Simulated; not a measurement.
```
Rb Au
1.0
     3.65411    0.00000    0.00000
     0.00000    3.65411    0.00000
     0.00000    0.00000    3.65411
Rb Au
1 1
Direct
  0.50000 0.50000 0.50000
  0.00000 0.00000 0.00000
```

Space group Pm-3m; computed pressure about 10 GPa in this cell.

The calculation used DFT, PBEsol, PAW with the program's default frozen-core files, scalar-relativistic; relaxation of cell and atoms.

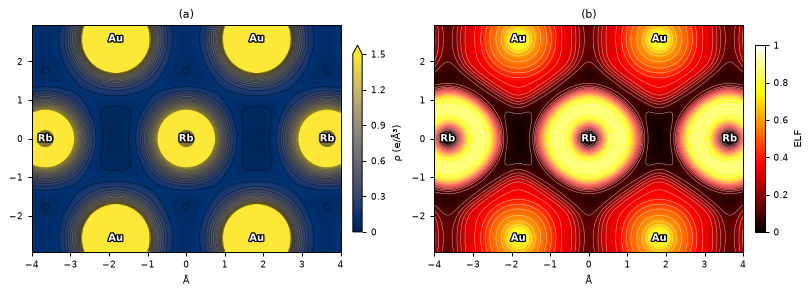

RbAu. (a) valence electron density; (b) electron localisation function on the (011) plane of the conventional cell.

Read the bonding off the picture.

- The plane passes through Rb and Au nuclei.
- Rb–Au (3.16 Å): the density is about 0.14 e/Å³ at the midpoint; the ELF is about 0.10 at the midpoint: no localised pair shows between them.
- Between the atoms the lowest density in this plane is 0.04 e/Å³.
- The features right at Rb and Au lie inside the PAW spheres, where the map follows smoothed inner orbitals and isn't to be read closely.

Does the calculation make it a metal, or give it a gap?

It is gapless in this calculation (a metal or semimetal).

Timing: the PBEsol relaxation behind this (2 atoms in its input) needed 31 s of wall time on one thread of Arm Neoverse V1, with a peak memory of 0.38 GiB. Command: `dft run input.yaml --threads 1 --pin off --max-ram 3072MiB --backend cpu --events-out ev --progress --plain --runs-dir out`. The host was shared with other jobs. The program was a development build.
